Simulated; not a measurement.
**SnBH4Cl: single-point calculation**

- system: SnBH4Cl
- method: RKS r2SCAN-D4/def2-TZVPP

The geometry comes from this level: PBE0-D4/def2-TZVP.

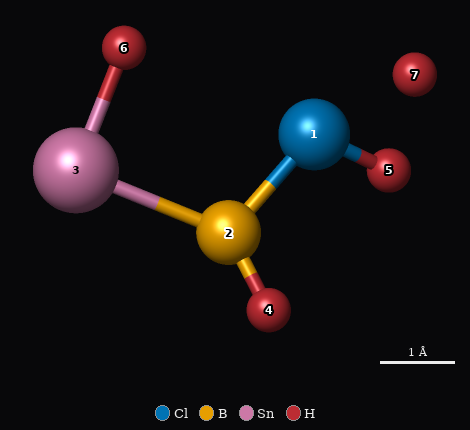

Figure 1. The structure as given in the input (ball-and-stick view, seen on its broad side; atoms are numbered from 1 in the order of the input). Sticks mark near contacts.

**Summary**

| quantity | value |
| --- | --- |
| outcome | converged |
| total energy | −19090.9724 eV |
| mean-field energy | −19090.9341 eV |
| dispersion energy | −0.0383 eV |
| SCF solution under orbital rotations | stable |
| hardware | 2 threads of Arm Neoverse V2, 23 GiB of memory available, shared host |
| wall time | 6 s (CPU time 11 s) |
| peak memory | 0.21 GiB |

**Input file**
```yaml
crystal:
  periodic: [false, false, false]
  atoms:
    - {symbol: Cl, position_ang: [0.387511, 0.694424, -0.287276]}
    - {symbol: B, position_ang: [-0.780379, -0.674580, -0.339007]}
    - {symbol: Sn, position_ang: [-1.278740, -1.310184, 1.747286]}
    - {symbol: H, position_ang: [-1.010952, -1.036724, -1.450261]}
    - {symbol: H, position_ang: [0.233314, 1.435696, -1.355142]}
    - {symbol: H, position_ang: [0.070901, -0.344731, 2.390860]}
    - {symbol: H, position_ang: [2.122339, 0.923195, -0.744379]}
basis:
  gaussian: {orbitals: def2-TZVPP}
hamiltonian: {xc: r2scan, dispersion: d4}
```

Launched with:
```bash
dft run in.yaml --threads 2 --pin off --events-out ev --progress --plain --max-ram 4352MiB
```

**The program's output**
```
Functional definition: r2SCAN
  name "r2SCAN"
  cite "Furness, Kaplan, Ning, Perdew & Sun, J. Phys. Chem. Lett. 11, 8208 (2020) doi:10.1021/acs.jpclett.0c02405"
  cite "Furness, Kaplan, Ning, Perdew & Sun, J. Phys. Chem. Lett. 11, 9248 (2020) doi:10.1021/acs.jpclett.0c03077"
  parent r2scan
  parameter k0 = 0.174
  parameter k1 = 0.065
  parameter a1 = 4.9479
  exchange = r2scan_x(k0 = k0, k1 = k1, a1 = a1)
  correlation = r2scan_c
1087 factors; their error is unknown
mean field evaluation 1: about -19083.1922 eV, gradient 4.8e1 eV
mean field evaluation 2: about -19029.6945 eV, gradient 1.1e2 eV
mean field evaluation 4: about -19085.4169 eV, gradient 3.2e1 eV
mean field evaluation 8: about -19090.9473 eV, gradient 5.3e-1 eV
mean field evaluation 16: about -19090.9341 eV, gradient 2.5e-3 eV
mean field -19090.93410770 eV, -701.5788881582 hartree, gradient 5.3e-6 eV, S^2 0.000000; 1 other end points of the search recorded, 0 dependent functions left out
reference -19090.93412175 eV, -701.5788886744 hartree; 24, 24 occupied and 155, 155 virtual orbitals, 1087 factors
Total energy: -19090.97239266 eV, -701.5802951046 hartree
```
